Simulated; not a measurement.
# BAs: band gap under strain

BAs in the cubic space group F4̄3m, a = 4.782 Å. The plane perpendicular to [111] was stretched or squeezed and the cell left free along [111], as in a thin film on a substrate; bands by the unnamed code with r²SCAN and spin–orbit coupling. The gap is that between the band edges, searched over the whole zone.

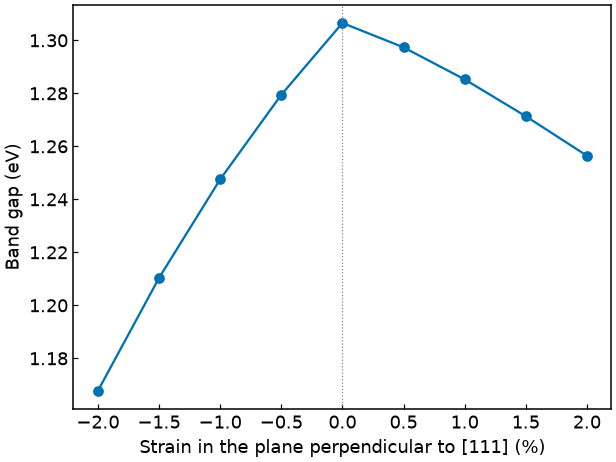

The gap is widest in the unstrained crystal, 1.31 eV, and narrows whichever way it is strained, by about 54 meV per percent of compression and 18 meV per percent of stretching at first. The kink at zero comes from the cubic symmetry: levels that coincide at rest part under strain, and one of them always moves into the gap. Gaps from r²SCAN tend to fall short of measured ones.

Values given without a source come from calculations.

Measured cost of this study's runs, whether or not they are used above (unnamed code, r2SCAN, spin-orbit, BAs, 2 atoms, cutoff 500 eV), all on 4 threads of Intel Xeon at 2.50GHz (Skylake/Cascade Lake), shared host:

| run | k-mesh | dense mesh | runs | wall time |
| --- | --- | --- | --- | --- |
| SCF | 6×6×6 | – | 1 | 11 s |
| cell relaxation | 8×8×8 | – | 2 | 25 to 41 s each |
| SCF | 8×8×8 | – | 1 | 13 s |
| SCF, dense-mesh levels and bands, from a saved state | 8×8×8 | 16×16×16 | 1 | 30 s |
| SCF and states at listed k-points, from a saved state | 8×8×8 | – | 22 | 14 to 32 s each |
| relaxation of atoms | 8×8×8 | – | 15 | 55 to 84 s each |
| SCF, dense-mesh levels and bands, from a saved state | 8×8×8 | 12×12×12 | 8 | 40 to 48 s each |

Each time is that of one step. Some steps read the files of earlier runs, which need not all be listed here.
